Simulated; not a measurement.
# Valence photoemission of 1H-MoSe₂ trilayer: which shell makes which peak

1H-MoSe₂ trilayer; a = 3.292 Å in the plane. Computed with PBEsol (a plane-wave cutoff of 420 eV and 12 × 12 × 1 k-points). Each shell's density of states is weighted with its atomic cross section and its angular factor (linearly polarised light, analyser at 30°) and broadened (Gaussian of 0.15 eV, Lorentzian of 0.2 eV growing by 0.03 eV per eV of depth). Atoms further below the surface count less.

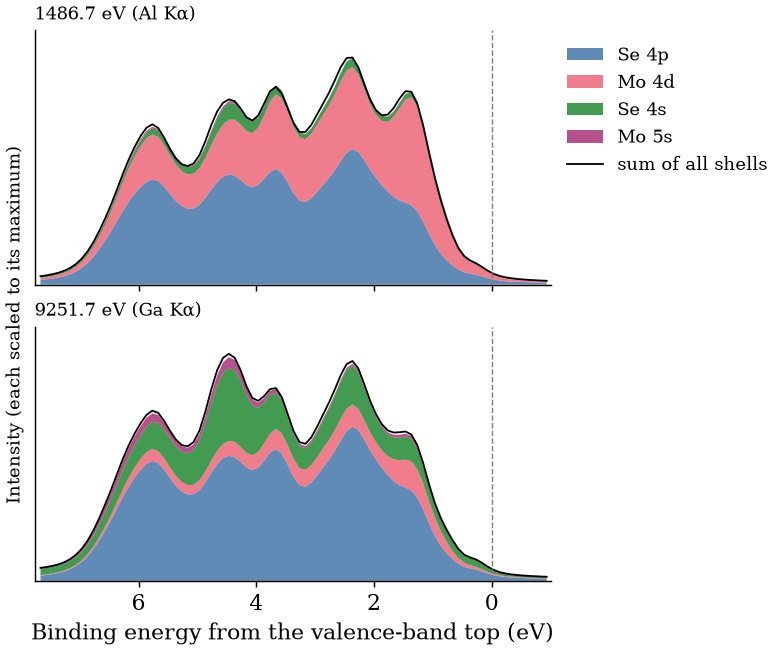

At 1486.7 eV the plotted intensity is a mix of Se 4p (57 %) and Mo 4d (37 %). At 9251.7 eV the plotted intensity is mainly Se 4p (65 %) with Se 4s (21 %) and Mo 4d (10 %). The share of Se 4s grows the most on going to the higher photon energy. Between 1486.7 and 9251.7 eV the cross section per electron falls by a factor of 570 for Mo 4d and of 140 for Se 4p. Another strong line lies outside the plot: Se 4s at 13.3 eV.

The levels are Kohn–Sham ones, so measured peaks can lie elsewhere, and satellites and background are missing.

The run (SCF, states at listed k-points, fields at the nuclei and DOS, PBEsol, MoSe2, 9 atoms, k-mesh 12×12×1, cutoff 420 eV) took 43 s on 4 threads of Arm Neoverse V2, shared host.
